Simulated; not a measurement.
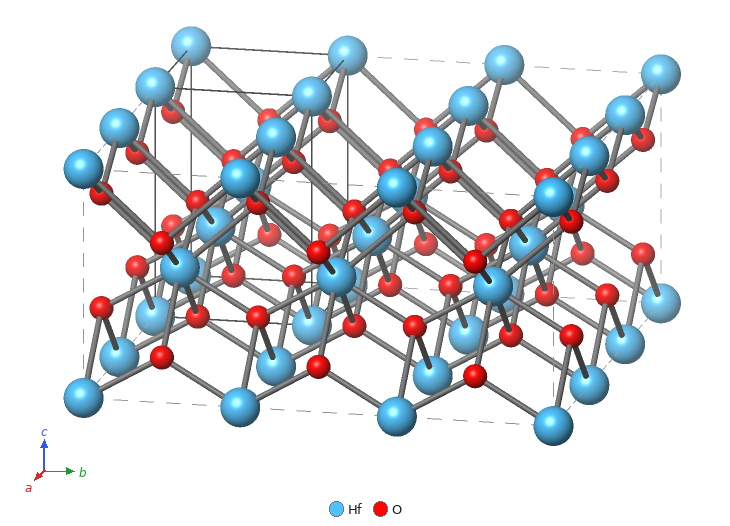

Structure drawing (ball-and-stick), viewed slightly off an axis. The picture spans 3×3×1 cells, one conventional unit cell being drawn with solid lines.

HfO2, space group P4_2/nmc (No. 137), a = 3.54 Å, b = 3.54 Å, c = 5.23 Å, α = 90.00°, β = 90.00°, γ = 90.00°.

The numbers come from an electronic-structure code, DFT, r2SCAN, plane waves, PAW, using E_cut = 500 eV, a 6×6×4 k-point grid, no spin polarisation.

**What is the band gap, if any?**

An insulator at this level, with a gap of 5.28 eV, indirect; the smallest direct gap is 5.35 eV.

**What value of the electronic dielectric constant results?**

ε∞ averages 4.7.

The structure comes from a structure listed in the Materials Project. The cell was then strained or its atoms displaced on purpose. It went into a calculation with the program.

The run behind this (6 atoms in its input) took 33 s of wall time on one NVIDIA H100 GPU, with 2 threads of AMD EPYC 7R13 (Zen 3). The host was shared, so the time is rough. The program was a development build.
